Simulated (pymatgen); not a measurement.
# Reading strain from powder lines: CsClO₄

CsClO₄, orthorhombic, space group Pnma (No. 62); a = 9.821 Å, b = 5.968 Å and c = 7.833 Å (computed by DFT). Kinematic patterns for Co Kα radiation (1.7903 Å), computed for this cell and for copies with all axes scaled by +0.5 % and +1.0 %.

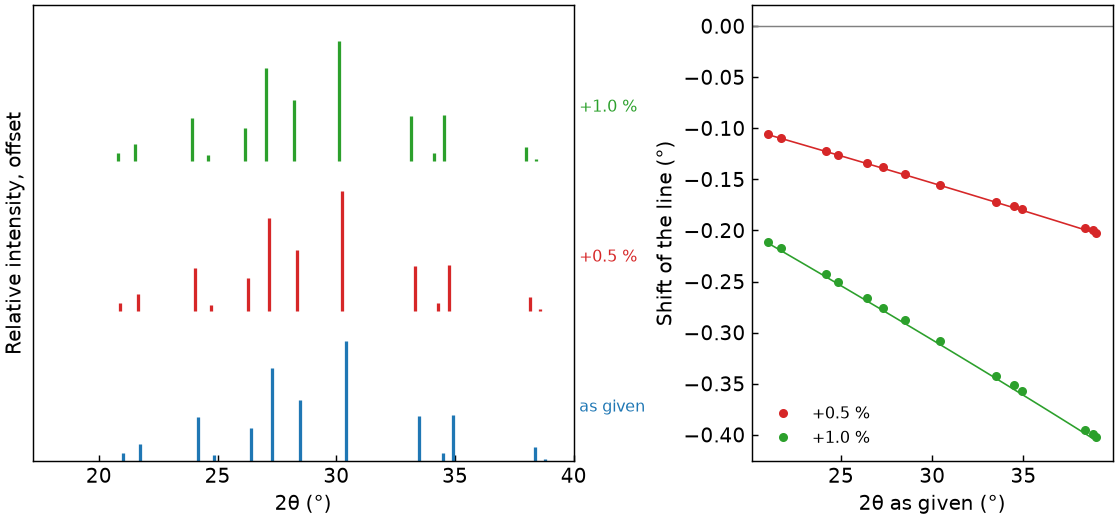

When every axis grows by 1.0 %, (200) at 21.01° moves by −0.21° and (121) at 38.99° by −0.40°. Differentiating Bragg's law gives Δ(2θ) = −2 tan θ · Δd/d (the curves on the right), so the same strain shifts lines at high angles most. That's why lattice constants are best taken from them. The run says nothing on whether this crystal structure is the stable one.

Run times and hardware (pymatgen, X-ray powder pattern, CsClO4): 3 runs, 2.7 to 2.9 s each, on 1 thread of Arm Neoverse N1, shared host.
